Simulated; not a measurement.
## Single-point calculation of C$_{2}$H$_{5}$B

- system: C$_{2}$H$_{5}$B
- method: RKS BHLYP-D4/def2-TZVPP

The geometry comes from this level: PBE0-D4/def2-TZVP.

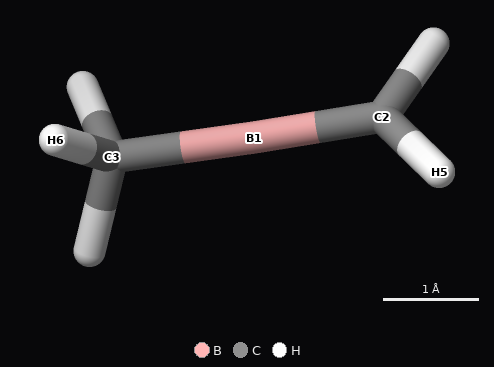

Figure 1. The structure (stick view, seen at a tilt; atoms are numbered from 1 in the order of the input). Bond lengths as drawn: B–C 1.38 to 1.52 Å and C–H 1.09 to 1.10 Å.

The input
```yaml
crystal:
  periodic: [false, false, false]
  atoms:
    - {symbol: B, position_ang: [-0.114356, 0.616244, -0.389361]}
    - {symbol: C, position_ang: [1.124829, 1.206742, -0.248590]}
    - {symbol: C, position_ang: [-1.498111, 0.002982, -0.566190]}
    - {symbol: H, position_ang: [1.334408, 2.209394, -0.608001]}
    - {symbol: H, position_ang: [1.961238, 0.705690, 0.228316]}
    - {symbol: H, position_ang: [-1.992694, -0.220345, 0.381746]}
    - {symbol: H, position_ang: [-1.494765, -0.888944, -1.196699]}
    - {symbol: H, position_ang: [-2.113401, 0.754298, -1.078437]}
basis:
  gaussian: {orbitals: def2-TZVPP}
hamiltonian: {xc: {name: BHLYP}, dispersion: d4}
```

Machine: 4 threads of Arm Neoverse V1, 23 GiB of memory available, shared host.

Run as:
```bash
dft run in.yaml --threads 4 --pin off --events-out ev --progress --plain --max-ram 9574MiB
```

Output
```
Functional definition: BHLYP
  name "BHLYP"
  cite "Becke, J. Chem. Phys. 98, 1372 (1993) doi:10.1063/1.464304"
  cite "Becke, Phys. Rev. A 38, 3098 (1988) doi:10.1103/PhysRevA.38.3098"
  cite "Lee, Yang & Parr, Phys. Rev. B 37, 785 (1988) doi:10.1103/PhysRevB.37.785"
  parameter a = 0.5
  exchange = (1 - a)*b88_x + a*exact_x
  correlation = lyp_c
946 factors; their error is unknown
mean field evaluation 1: about -2822.9574 eV, gradient 5.5e1 eV
mean field evaluation 2: about -2824.5714 eV, gradient 4.6e1 eV
mean field evaluation 4: about -2829.8238 eV, gradient 2.2e0 eV
mean field evaluation 8: about -2829.8372 eV, gradient 6.8e-2 eV
mean field evaluation 16: about -2829.8411 eV, gradient 2.9e-5 eV
mean field -2829.84111183 eV, -103.9947427247 hartree, gradient 2.9e-5 eV, S^2 0.000000; 0 other end points of the search recorded, 0 dependent functions left out
reference -2829.84127425 eV, -103.9947486933 hartree; 11, 11 occupied and 152, 152 virtual orbitals, 946 factors
Total energy: -2829.95299468 eV, -103.9988543433 hartree
```

Summary

| quantity | value |
| --- | --- |
| outcome | converged |
| total energy | −2829.9530 eV |
| mean-field energy | −2829.8413 eV |
| dispersion energy | −0.1117 eV |
| SCF solution under orbital rotations | stable |
| wall time | 0.9 s (CPU time 3.1 s) |
| peak memory | 0.52 GiB |
